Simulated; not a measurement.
System: Sr$_{3}$CuH$_{2}$, space group P6/mmm, 6 atoms in the cell.

```cif
data_structure
_symmetry_space_group_name_H-M 'P6/mmm'
_symmetry_Int_Tables_number 191
_cell_length_a 6.9714
_cell_length_b 6.9714
_cell_length_c 3.4127
_cell_angle_alpha 90.000
_cell_angle_beta 90.000
_cell_angle_gamma 120.000
_cell_volume 143.64
loop_
_atom_site_label
_atom_site_type_symbol
_atom_site_symmetry_multiplicity
_atom_site_Wyckoff_symbol
_atom_site_fract_x
_atom_site_fract_y
_atom_site_fract_z
_atom_site_occupancy
Sr1 Sr 3 f 0.00000 0.50000 0.00000 1
Cu1 Cu 1 b 0.00000 0.00000 0.50000 1
H1 H 2 d 0.66667 0.33333 0.50000 1
```

DFT PBE, scalar-relativistic, plane waves, PAW, no spin polarisation, 6×6×12 k mesh, 420 eV cutoff, Gaussian smearing of 0.1 eV.

What does the calculation give for the electronic structure? The path is Γ–M–K–Γ–A–L–H–A|L–M|H–K.

A metal: 3 bands cross the Fermi level along this path. Bands cross the Fermi level on Γ–A, A–L, L–H, H–A, L–M and H–K, and not on Γ–M, M–K and K–Γ. At H the nearest levels lie 0.90 eV below and 0.58 eV above the Fermi level.

The structure is an invented one, so it need not be a known or stable phase.

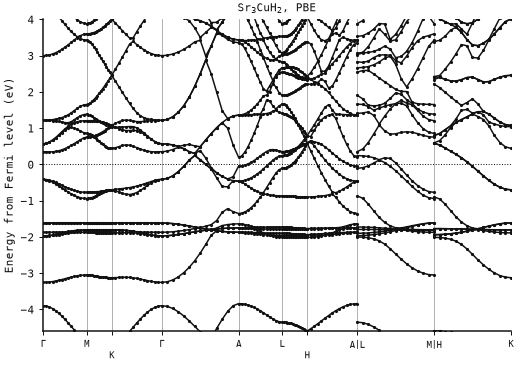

Band structure. Energies are counted from the Fermi level.

Run time: the PBE single point behind this (6 atoms in its input) needed 66 s of wall time on one thread of Arm Neoverse V2, with a peak memory of 0.67 GiB. Launch command: `dft run input.yaml --threads 1 --pin off --max-ram 2560MiB --backend cpu --events-out ev --progress --plain --runs-dir out`. The host was shared with other jobs. The program was a development build.
